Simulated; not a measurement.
## From PBE to G0W0: BaTiO3 (P4mm)

How far does one-shot GW move the PBE gap of BaTiO3 (P4mm)?

Calculated with an electronic-structure code; PBE, then G0W0 on it, plane waves, PAW.

## Step 1: Starting point

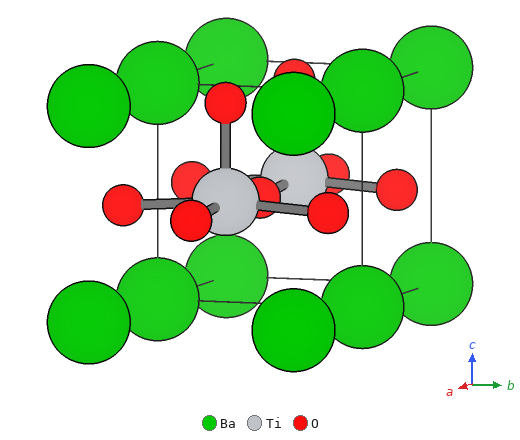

The cell as given, slightly off an axis (barium green, titanium light grey, oxygen red). 2×1×1 cells are drawn. Some periodic images of atoms are drawn too.

The cell and positions come from the Crystallography Open Database and are kept as given unless a step says otherwise. Spin-orbit coupling is left out unless a step names it. The default PAW set here is soft_2. Its files were made with PBE.

## Step 2: The PBE band structure

Levels along a band path and on the mesh show where this functional puts the band edges.

This step: DFT, PBE, plane waves, PAW.

Contents of input.yaml:

```yaml
crystal:
  lattice:
    - [3.99048, 0.0, 0.0]
    - [0.0, 3.99048, 0.0]
    - [0.0, 0.0, 4.02303]
  atoms:
    - { symbol: Ba, position: [0.0, 0.0, 0.0] }
    - { symbol: Ti, position: [0.5, 0.5, 0.522] }
    - { symbol: O, position: [0.5, 0.5, 0.979] }
    - { symbol: O, position: [0.5, 0.0, 0.488] }
    - { symbol: O, position: [0.0, 0.5, 0.488] }
kpoints:
  mp_grid: { grid: [6, 6, 6] }
  band_path:
    path:
      - [[0.0, 0.0, 0.0], [0.0, 0.5, 0.0], [0.5, 0.5, 0.0], [0.0, 0.0, 0.0], [0.0, 0.0, 0.5], [0.0, 0.5, 0.5], [0.5, 0.5, 0.5], [0.0, 0.0, 0.5]]
      - [[0.0, 0.5, 0.0], [0.0, 0.5, 0.5]]
      - [[0.5, 0.5, 0.0], [0.5, 0.5, 0.5]]
    npoints: 10
hamiltonian:
  xc: pbe
scf:
  occupations: { method: fermi_dirac, width: 0.02 }
  n_extra_bands: 5
output:
  eigenvalues: true
  forces: true
  stress: true
  write_density: true
  write_potential: true
  elf: true
  volumetric_format: npy
```

Launch:

```
$ dft run input.yaml --threads 3 --pin off --max-ram 92160MiB --backend cuda --events-out ev --progress --plain --runs-dir out --devices 1 --max-vram 13GiB
```

Numbers of over 12 decimals in the logs are rounded to 6 here.

What it wrote:

```text
scf.n_extra_bands = 5 over 20 filled bands (N_el = 40.0): the run solves 25 bands
GPUs: using 1 of 1 available (devices: 1).
Engine: dft, x86_64-unknown-linux-gnu
Pseudopotentials: kind: paw
Pseudopotential: Ba, paw, valence charge 10, recommended cutoff 420 eV (normal), Ba.paw
Pseudopotential: Ti, paw, valence charge 12, recommended cutoff 420 eV (normal), Ti.paw
Pseudopotential: O, paw, valence charge 6, recommended cutoff 420 eV (normal), O.paw
Functional definition: PBE
  parameter kappa = 0.804
  parameter beta = 0.066725
  exchange = pbe_x(kappa = kappa, mu = beta*pi^2/3)
  correlation = pbe_c(beta = beta)
device memory: the entry about to start is reckoned to put 1.7 GiB on a device that reports 49.1 GiB free (of which the cap on the GPU budget leaves the run 13.0 GiB)
GPU FFT provider: cuFFT
GPU libraries: cuBLAS 13.8.2, cuFFT 12.4.0, cuSOLVER 12.3.4
Crystal: 5 atoms, lattice volume = 64.062 Å³
Basis set: ecut = 420 eV, 1245 PW (Γ), exchange–correlation on 54×54×54 points (8 copies of the dense FFT grid, shifted against one another)
Bands: 25, of which v1, the nominal top of the filled ones, is band 20 counted from 1 (19 counted from 0)
Symmetry: 8 space group operations
Space group: P4mm (ITA 99), of the structure as read, at distance tolerance 4.0e-5 Å
k-points: 40 of 216 (time reversal used)
Non-local potential: Ba, projectors of the file, l = 0: 3, l = 1: 2, l = 2: 2, l = 3: 2
Non-local potential: Ti, projectors of the file, l = 0: 3, l = 1: 2, l = 2: 3, l = 3: 1
Non-local potential: O, projectors of the file, l = 0: 2, l = 1: 2, l = 2: 1
PAW form: soft (Blöchl's): semilocal exchange-correlation on the pseudo side does not see the compensation charge
PAW one-centre angular grid: Ba, 194 points (default); XC on 64 Gauss nodes
PAW one-centre angular grid: Ti, 590 points (default); XC on 64 Gauss nodes
PAW one-centre angular grid: O, 110 points (default); XC on 64 Gauss nodes
Initial density: superposition of atomic densities (neutral atoms: chi_scale 0, normalization atom), corrected by the library's trained network
Initial wavefunctions: pseudopotential atomic-orbital guess
GPU buffer pool allocated for 19683 grid points (all kernels)
GPU transforms: local potential and band sums: pruned to the plane-wave sphere, on 27×27×27
Functional: x = pbe(κ = 0.804, μ = 0.219515), c = pbe(β = 0.066725)
SCF iter   1: F=—  HF=-10159.578649 eV  |F-HF|=—  |Δ(HF+E_count)|=         —  Δρ=1.54e-3  dr2=8.80e-4  ethr=1.77e-3  ⟨swp⟩=6.4  Hψ=5048  notcnv=0
preconditioner: auto → Resta (q_TF=auto, 2.522 Å⁻¹)  ε∞=5.8  [insulator: Δε(μ)=1.844 eV  Ē_g=12.015 eV  σ=0.020 eV  W_gap=1.00  n_scr=18 (ndim 8)  ℏωp=26.2 eV  f_vac=0.000  D(μ)=0.00/eV (n_scr^D=0)  ε∞_Penn≈5.8]
SCF iter   2: F=—  HF=-10159.578930 eV  |F-HF|=—  |Δ(HF+E_count)|=   2.81e-4  Δρ=7.62e-4  dr2=2.32e-4  ethr=2.20e-6  ⟨swp⟩=2.0  Hψ=2125  notcnv=0  defer=9
SCF iter   3: F=—  HF=-10159.579157 eV  |F-HF|=—  |Δ(HF+E_count)|=   2.27e-4  Δρ=1.13e-4  dr2=1.29e-5  ethr=5.80e-7  ⟨swp⟩=2.8  Hψ=1639  notcnv=0  defer=9
SCF iter   4: F=—  HF=-10159.578600 eV  |F-HF|=—  |Δ(HF+E_count)|=   5.57e-4  Δρ=4.55e-5  dr2=1.52e-6  ethr=3.22e-8  ⟨swp⟩=2.1  Hψ=1698  notcnv=0  defer=9
iter 5 did not close the SCF: its close was put off for the readings that it lacked (scf_convergence_deferred on its scf_iter line)
SCF iter   5: F=-10159.578600 eV  HF=-10159.578600 eV  |F-HF|=3.88e-8  |Δ(HF+E_count)|=   5.02e-8  Δρ=1.53e-5  dr2=9.69e-8  ethr=3.80e-9  ⟨swp⟩=2.4  Hψ=1701  notcnv=0  defer=9
SCF iter   6: F=-10159.578600 eV  HF=-10159.578600 eV  |F-HF|=1.29e-10  |Δ(HF+E_count)|=   1.30e-8  Δρ=4.27e-6  dr2=7.67e-9  ethr=2.42e-10  ⟨swp⟩=10.2  Hψ=7403  notcnv=0
SCF 1 converged in 6 iterations: F = -10159.578600 eV  dr2 = 7.67e-9
  greatest PAW one-centre occupation: 0.999 electrons in one spin orbital (limit 2), on the Ti atom at site 1 (counted from 0), in its partial waves of l = 0
device memory: the entry about to start is reckoned to put 2.1 GiB on a device that reports 47.5 GiB free (of which the cap on the GPU budget leaves the run 13.0 GiB)
NSCF: frozen V_eff on 93 k-points, pencils in batches of 32, up to order 112
SCF converged after 6 iterations
Free energy (F): -10159.578600 eV
Harris-Foulkes:  -10159.578600 eV  (|F-HF|=1.29e-10)
Internal energy: -10159.578600 eV  (E = F + TS)
E sigma→0 (E₀):  -10159.578600 eV
Fermi energy:    11.336806 eV
--- Per-component energies (eV) ---
  E_band       = -138.952005
  E_kinetic    = 971.278221
  E_local      = -2105.596284  (includes V_loc(G=0)·N_el)
  E_nonlocal   = 203.744565
  E_hartree    = 823.734011
  E_xc         = -491.772009
  E_vxc        = -546.546371  (∫ρ·V_xc dr)
  E_paw        = -6744.797989  (= ΣΔE_a)
  E_vpaw       = -309.310149  (= ΣTr[D̂ρ^β])
  E_aug_tail   = 0.007466  (compensation charges beyond the density's cutoff)
  E_ewald      = -2816.176581
  E_smearing   = -0.000000  (= −TS)
  E_closure    = -0.000000  (closes the sum)
  Σ components = -10159.578600   (vs F -10159.578600, Δ=0.00e0)
--- Forces (eV/Å), atoms counted from 1 ---
  atom   1  Ba     0.00000000    -0.00000000     0.14856977
  atom   2  Ti    -0.00000000    -0.00000000    -0.18995691
  atom   3  O     -0.00000000    -0.00000000     0.01296160
  atom   4  O      0.00000000     0.00000000     0.01420213
  atom   5  O     -0.00000000     0.00000000     0.01420213
  max |Σ_I F_I| component: 2.13e-5 eV/Å
--- Stress (GPa, compression-positive) ---
        3.223470       0.000000       0.000000
        0.000000       3.223470       0.000000
        0.000000       0.000000       5.505342
  P = ⅓ Tr σ = 3.9841 GPa (39.841 kbar)
--- Band table (eV; the first three rows and the last of 40) ---
  k-point 0: bands = [... 16 lower, 9.2044, 9.9809, 10.0554, 10.0554, 12.2620, 12.6279, 12.6279, 14.5091, ... 1 higher]
  k-point 1: bands = [... 16 lower, 8.9935, 9.4921, 9.9674, 9.9674, 12.2933, 13.0233, 13.0233, 14.5071, ... 1 higher]
  k-point 2: bands = [... 16 lower, 8.6260, 8.7787, 9.7986, 9.7986, 12.3579, 13.7377, 13.7377, 14.5067, ... 1 higher]
  k-point 39: bands = [... 16 lower, 8.0171, 10.2246, 10.2246, 10.4006, 14.6437, 14.6550, 14.6550, 16.9137, ... 1 higher]
```

Run time: 11 s. Hardware: 1 × NVIDIA H100 80GB HBM3 (shared by 6 runs) with 3 threads of AMD EPYC 7R13 (Zen 3), shared host; peak memory 0.96 GiB.

The column dr2 measures how far the density is from self-consistency, as an energy; F and HF (Harris–Foulkes) agree once it is small.

This step gave:

```yaml
pressure: 3.984 GPa
filled_bands: 20
gap: 1.861 eV
valence_top_at: A
conduction_bottom_at: Γ
least_direct_gap: 2.207 eV
```

Over mesh and path the gap is 1.861 eV, from k = (0.500, 0.500, 0.500) to k = Γ. The least direct gap found is 2.207 eV, at k = Γ.

Electronic bands along the path, in eV, zero at the top of the highest nominally filled band:

```csv
point,band 17,band 18,band 19,band 20,band 21,band 22,band 23,band 24
Γ,-1.20,-0.42,-0.35,-0.35,1.86,2.23,2.23,4.11
X,-1.83,-1.66,-1.10,-0.94,2.33,3.57,3.63,4.23
M,-1.80,-1.06,-1.06,-0.05,3.67,3.67,4.02,4.75
Γ,-1.20,-0.42,-0.35,-0.35,1.86,2.23,2.23,4.11
Z,-1.94,-1.91,-0.68,-0.68,1.99,3.67,3.67,4.11
R,-1.72,-0.90,-0.87,-0.22,3.61,3.70,4.02,4.95
A,-2.38,-0.18,-0.18,0.00,4.24,4.25,4.25,6.51
Z,-1.94,-1.91,-0.68,-0.68,1.99,3.67,3.67,4.11
jump to X,-1.83,-1.66,-1.10,-0.94,2.33,3.57,3.63,4.23
R,-1.72,-0.90,-0.87,-0.22,3.61,3.70,4.02,4.95
jump to M,-1.80,-1.06,-1.06,-0.05,3.67,3.67,4.02,4.75
A,-2.38,-0.18,-0.18,0.00,4.24,4.25,4.25,6.51
```

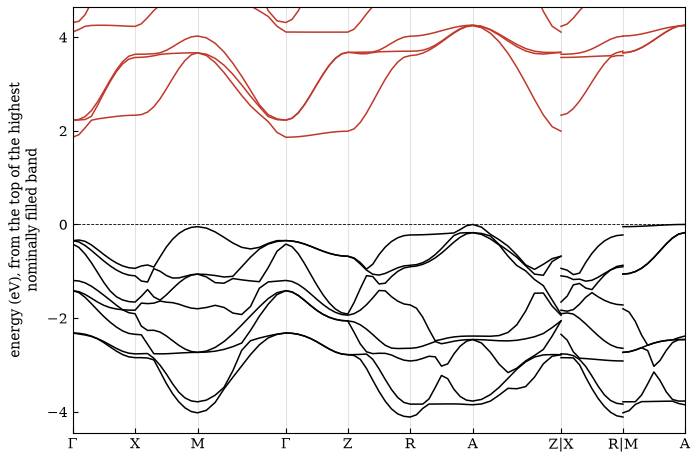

Electronic bands along the path; lines of filled and empty bands in two colours.

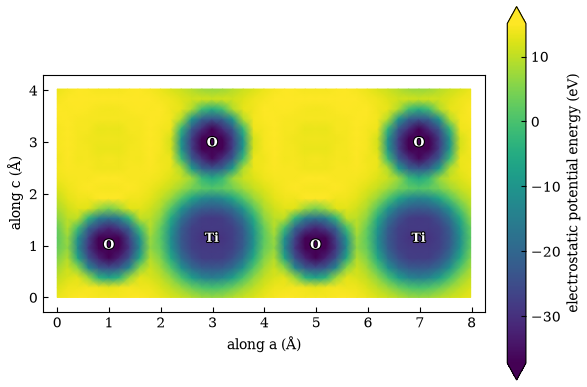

Electrostatic potential energy in the ac plane at fractional y = 0.500, with atoms of Ti and O within 0.2 Å of it. With pseudopotentials it is smooth inside the atoms' cores, unlike the true potential. The map starts off the cell's origin, so that atoms lie inside it.

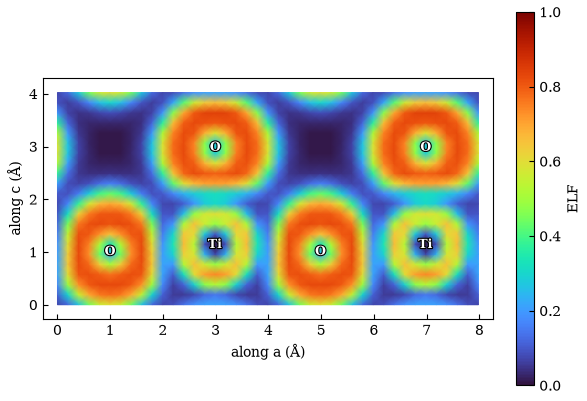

ELF in the ac plane at fractional y = 0.500, with atoms of Ti and O within 0.2 Å of it. It is the smooth field of the valence electrons, not physical close to the nuclei. The map starts off the cell's origin, so that atoms lie inside it.

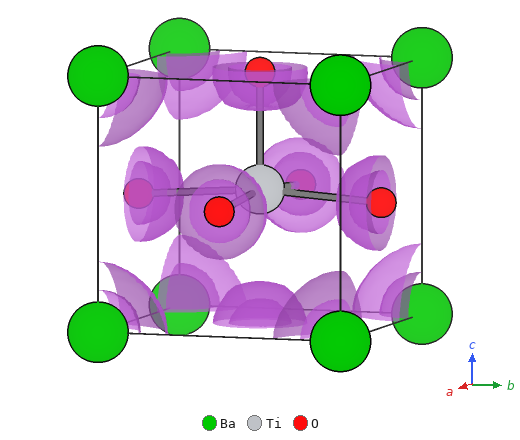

Surface of ELF = 0.8.

## Step 3: The quasiparticle correction

G0W0 replaces the xc potential by a self-energy built once from the orbitals of the start. Levels are corrected in the window of bands that the input names, at points of the mesh.

This step: G0W0 on PBE, plane waves, PAW.

input.yaml, the sections that differ from step 2:

```yaml
kpoints:
  mp_grid: { grid: [4, 4, 4] }
scf:
  occupations: { method: fixed }
gw:
  n_empty_bands: 411
  ecut_chi: 200.0
  qp_bands: [v2, c2]
  qp_kpoints: band_edges
  screening: { model: contour_deformation }
# crystal, hamiltonian: as in step 2
# output: removed
```

What it wrote:

```text
GPUs: using 1 of 1 available (devices: 1).
[...]
GPU FFT provider: cuFFT
GPU libraries: cuBLAS 13.8.2, cuFFT 12.4.0, cuSOLVER 12.3.4
Crystal: 5 atoms, lattice volume = 64.062 Å³
Basis set: ecut = 420 eV, 1245 PW (Γ)
Bands: 25, of which v1, the nominal top of the filled ones, is band 20 counted from 1 (19 counted from 0)
Symmetry: 8 space group operations
[...]
k-points: 18 of 64 (time reversal used)
[...]
GPU buffer pool allocated for 19683 grid points (all kernels)
[...]
SCF iter   1: F=—  HF=-10159.571982 eV  |F-HF|=—  |Δ(HF+E_count)|=         —  Δρ=1.34e-3  dr2=5.52e-4  ethr=1.77e-3  ⟨swp⟩=4.3  Hψ=1920  notcnv=0  defer=19
[...]
SCF iter   7: F=-10159.572460 eV  HF=-10159.572460 eV  |F-HF|=4.01e-9  |Δ(HF+E_count)|=   4.38e-8  Δρ=3.69e-6  dr2=9.00e-9  ethr=2.50e-10  ⟨swp⟩=8.0  Hψ=1789  notcnv=0
SCF 1 converged in 7 iterations: F = -10159.572460 eV  dr2 = 9.00e-9
[...]
NSCF: frozen V_eff on 18 k-points, pencils in batches of 32, up to order 100
the band table was solved once the SCF had ended and its energy, with any forces and stress, was formed, with the checks that follow a solve (1968 applications of the Hamiltonian). They found nothing against the state; the energy, forces and stress were not computed again (output.eigenvalues in the input reference)
[...]
NSCF: frozen V_eff on 18 k-points
G₀W₀ screening: q 1/18
[... further progress lines ...]
SCF converged after 7 iterations
Free energy (F): -10159.572460 eV
[...]
Internal energy: -10159.572460 eV  (E = F + TS)
E sigma→0 (E₀):  -10159.572460 eV
Fermi energy:    10.401152 eV
[...]
--- Band table (eV; the first three rows and the last of 18) ---
  k-point 0: bands = [... 16 lower, 9.2045, 9.9824, 10.0558, 10.0558, 12.2569, 12.6243, 12.6243, 14.5043, ... 1 higher]
  k-point 1: bands = [... 16 lower, 8.8021, 9.1070, 9.8808, 9.8808, 12.3201, 13.3860, 13.3860, 14.5019, ... 1 higher]
  k-point 2: bands = [... 16 lower, 8.4624, 8.4875, 9.7218, 9.7218, 12.3859, 14.0720, 14.0720, 14.5024, ... 1 higher]
  k-point 17: bands = [... 16 lower, 8.0166, 10.2263, 10.2263, 10.4012, 14.6387, 14.6512, 14.6512, 16.9142, ... 1 higher]
--- G₀W₀: contour deformation, 7 samples at zero and on the imaginary axis and 2 off it, 64 q-points, 411 empty bands' worth ---
  eigenvalues of the whole cell's RPA ε∞ on this k-mesh (on a slab, of 1 + 4πα/V) = 5.6357, 6.2449, 6.2449; static W/v taken at q = 0 is 0.165509
  bands read: the sum over 431 bands ends inside a degenerate multiplet in 4 slots, whose members it reads at an even weight; the widest, k=0: bands 431 to 432 (counted from 1) at 1/2 each
  gw.qp_kpoints: band_edges: 12 of 18 stored k-points solved, in 1 pass; an edge of the gap read off the rows below is read off those points alone
    valence top: of the k-points left out ik 13 came nearest to being solved in a further pass, in band 20 (counted from 1, as in the quasiparticle table): it holds the edge there only if its correction is more favourable than any solved in that band by at least 0.527 eV; those differ by 0.055 eV
    conduction bottom: of the k-points left out ik 4 came nearest to being solved in a further pass, in band 21 (counted from 1, as in the quasiparticle table): it holds the edge there only if its correction is more favourable than any solved in that band by at least 0.949 eV; those differ by 0.076 eV
    ik  band        ε_KS         Σx   Σc(E_QP)       V_xc       Z   E_QP_lin       E_QP  E_QP is
     0    19     10.0558   -25.5905     4.0384   -21.0461  0.7210     9.5447     9.5499  root
     0    20     10.0558   -25.5905     4.0384   -21.0461  0.7210     9.5447     9.5499  root
     0    21     12.2569   -12.5402    -6.6531   -20.2093  0.7339    13.2936    13.2730  root
     0    22     12.6243   -13.2576    -6.2205   -20.4864  0.7320    13.6529    13.6326  root
     1    19      9.8808   -25.6843     4.2342   -20.9172  0.7192     9.3419     9.3479  root
     1    20      9.8808   -25.6843     4.2342   -20.9172  0.7192     9.3419     9.3479  root
     1    21     12.3201   -12.6672    -6.7482   -20.4521  0.7312    13.3788    13.3568  root
     1    22     13.3860   -14.1315    -6.6022   -21.7920  0.7125    14.4719    14.4444  root
     2    19      9.7218   -25.7490     4.3823   -20.8096  0.7181     9.1578     9.1647  root
     2    20      9.7218   -25.7490     4.3823   -20.8096  0.7181     9.1578     9.1647  root
     2    21     12.3859   -12.8077    -6.8513   -20.7176  0.7283    13.4682    13.4446  root
     2    22     14.0720   -14.7309    -7.1888   -23.0247  0.6908    15.2152    15.1769  root
     3    19      9.6195   -25.1468     3.8281   -20.8148  0.7203     9.1101     9.1155  root
     3    20      9.7597   -25.8114     4.2111   -21.0749  0.7195     9.2284     9.2343  root
     3    21     12.6691   -13.3151    -6.3493   -20.6926  0.7298    13.7188    13.6972  root
     3    22     13.2008   -14.0373    -6.6650   -21.7242  0.7109    14.2483    14.2226  root
     6    19      9.3038   -25.4050     4.0724   -20.7792  0.7194     8.7436     8.7504  root
     6    20      9.4649   -25.8933     4.3753   -20.9637  0.7171     8.9036     8.9106  root
     6    21     12.7286   -13.3810    -6.5209   -20.9589  0.7267    13.8093    13.7856  root
     6    22     13.9614   -14.6777    -7.2055   -22.9345  0.6875    15.0498    15.0128  root
     8    19      9.5289   -25.2111     4.5300   -20.0947  0.7076     8.9333     8.9426  root
     8    20     10.1779   -25.7096     4.5434   -20.6254  0.7138     9.6308     9.6372  root
     8    21     14.0010   -14.6969    -7.3218   -23.0768  0.6853    15.0973    15.0592  root
     8    22     14.0963   -14.7060    -7.2925   -23.1084  0.6894    15.2454    15.2062  root
     9    19      9.4985   -25.4779     4.2572   -20.6655  0.7192     8.9364     8.9433  root
     9    20      9.9119   -25.4388     4.4450   -20.4562  0.7111     9.3675     9.3744  root
     9    21     13.1507   -13.7235    -6.7308   -21.5276  0.7190    14.2508    14.2241  root
     9    22     13.3760   -14.3013    -6.6622   -22.0315  0.7107    14.4723    14.4440  root
    12    19      9.3125   -25.3182     4.4216   -20.3091  0.7157     8.7168     8.7251  root
    12    20      9.9181   -25.2333     4.5191   -20.1748  0.7083     9.3715     9.3787  root
    12    21     13.2891   -14.0378    -6.7746   -21.8975  0.7139    14.4029    14.3743  root
    12    22     14.0404   -14.7005    -7.2263   -23.0146  0.6899    15.1658    15.1282  root
    14    19      9.8843   -25.2588     4.5839   -20.1273  0.7080     9.3293     9.3368  root
    14    20     10.2023   -25.7680     4.5438   -20.6912  0.7139     9.6632     9.6693  root
    14    21     14.2898   -14.6249    -7.5640   -23.2448  0.6790    15.3870    15.3457  root
    14    22     14.3103   -14.7175    -7.4457   -23.2686  0.6844    15.4567    15.4157  root
    15    19      9.3428   -25.2163     4.4464   -20.1479  0.7142     8.7112     8.7209  root
    15    20     10.3534   -25.7673     4.5842   -20.6660  0.7112     9.8304     9.8363  root
    15    21     14.0618   -14.7743    -7.2156   -23.0808  0.6895    15.1907    15.1527  root
    15    22     14.0618   -14.7743    -7.2156   -23.0808  0.6895    15.1907    15.1527  root
    16    19      9.6967   -25.2101     4.5269   -20.1070  0.7121     9.1125     9.1205  root
    16    20     10.3769   -25.8262     4.5830   -20.7336  0.7113     9.8616     9.8673  root
    16    21     14.3347   -14.7481    -7.4367   -23.2771  0.6826    15.4675    15.4270  root
    16    22     14.3347   -14.7481    -7.4367   -23.2771  0.6826    15.4675    15.4270  root
    17    19     10.2263   -25.8266     4.5438   -20.7575  0.7140     9.6951     9.7010  root
    17    20     10.4012   -25.8870     4.5827   -20.8018  0.7115     9.8931     9.8986  root
    17    21     14.6387   -14.6074    -7.9654   -23.6292  0.6656    15.7405    15.6951  root
    17    22     14.6512   -14.7347    -7.7972   -23.6315  0.6723    15.7975    15.7508  root
```

Run time: 36 s. Hardware: 1 × NVIDIA H100 80GB HBM3 (shared by 6 runs) with 3 threads; peak memory 1.8 GiB.

Numbers from this step:

* bands summed: 431
* RPA ε∞ on this mesh (eigenvalues): 5.636, 6.245, 6.245
* plane waves in the screening matrix: 437
* q-points in the mesh: 64
* G0W0 gap over the corrected points: 3.374 eV
* k of the valence top: -0.5, -0.5, -0.5
* k of the conduction bottom: 0, 0, 0
* starting gap on the mesh: 1.856 eV
* Z at the valence top: 0.7115
* Z at the conduction bottom: 0.7339
* least direct G0W0 gap over the corrected points: 3.723 eV

Over 12 of 18 irreducible mesh points the G0W0 gap is 3.374 eV, from k = (-0.500, -0.500, -0.500) to k = Γ. The PBE gap of this run on the mesh is 1.856 eV. The two states that bound the G0W0 gap lie that far apart at the start, so the correction of the gap is 3.374 − 1.856 = +1.518 eV. The start of this run differs from the step before in mesh (6×6×6 and 4×4×4).

Labels follow the order of the start: v1 is the top filled band, c1 the lowest empty one; levels that stay degenerate share a row, the window can cut a multiplet, doubted levels are not marked in this list, bands outside the window were not corrected, and the list may be a part of the corrected levels. The levels before and after the correction (eV, zero at the valence-band top of each column):

```csv
,conduction bottom,valence top
Kohn-Sham,1.86,0.00
G0W0,3.37,0.00
```

```
                         level  occupation  energy (eV)
Kohn-Sham              Γ v2-v1           2       -0.345
Kohn-Sham                 Γ c1           0        1.856
Kohn-Sham                 Γ c2           0        2.223
Kohn-Sham  (-0.5 -0.5 -0.5) v2           2       -0.175
Kohn-Sham  (-0.5 -0.5 -0.5) v1           2        0.000
Kohn-Sham  (-0.5 -0.5 -0.5) c1           0        4.237
Kohn-Sham  (-0.5 -0.5 -0.5) c2           0        4.250
     G0W0              Γ v2-v1           2       -0.349
     G0W0                 Γ c1           0        3.374
     G0W0                 Γ c2           0        3.734
     G0W0  (-0.5 -0.5 -0.5) v2           2       -0.198
     G0W0  (-0.5 -0.5 -0.5) v1           2        0.000
     G0W0  (-0.5 -0.5 -0.5) c1           0        5.797
     G0W0  (-0.5 -0.5 -0.5) c2           0        5.852
```

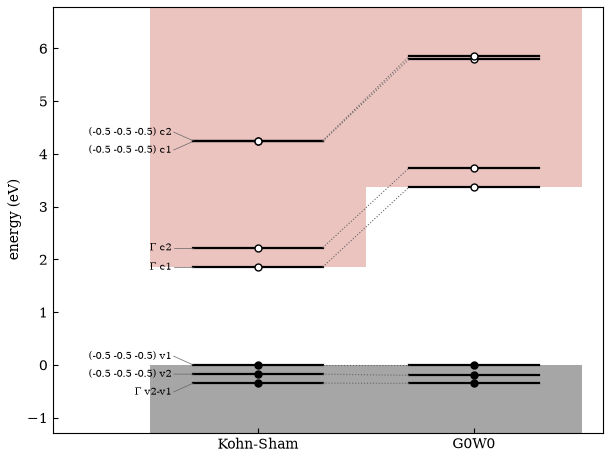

Levels before and after the correction. Shaded: valence and conduction bands. Filled marks are occupied levels, open marks empty ones.

The parts of the quasiparticle energy for the two states that bound the G0W0 gap, in eV on the run's own scale (QP = start + Σx + Σc − Vxc, with Σc at the quasiparticle energy):

```
             edge                         k  band   start       Σx      Σc      Vxc      Z      QP
      valence top  (-0.500, -0.500, -0.500)    20  10.401  −25.887   4.583  −20.802  0.712   9.899
conduction bottom                         Γ    21  12.257  −12.540  −6.653  −20.209  0.734  13.273
```

[end of part 1 of 2]

[Paths, hosts, dates, memory and timing lines, banners, echoed tables and standing remarks are left out of the program output.]

[Logs are printed without paths, hosts, clocks, repeated set-up lines and the standing remarks that a program may print on its own settings, such as how far it seeks lower states.]

[Runs of the session that timed out or met a known fault of the program may be left out.]

[Cells called generated may have been cut or substituted from an entry of the Crystallography Open Database or the Materials Project.]

[Hosts, paths, dates, database ids (printed as entryN), source tags and the programs' standing remarks are cut or masked in the printed files.]

[Where an RPA ε∞ is given, it is that of the G0W0 mesh and is not shown converged in it. Names of k-points follow the symmetry that the program found, which can be lower than the space group named. Band edges on a path are those of the sampled points; other points can move an edge, and change direct to indirect where valleys lie close.]

[Hybrid gaps are those of their k-mesh and are not shown converged in it.]
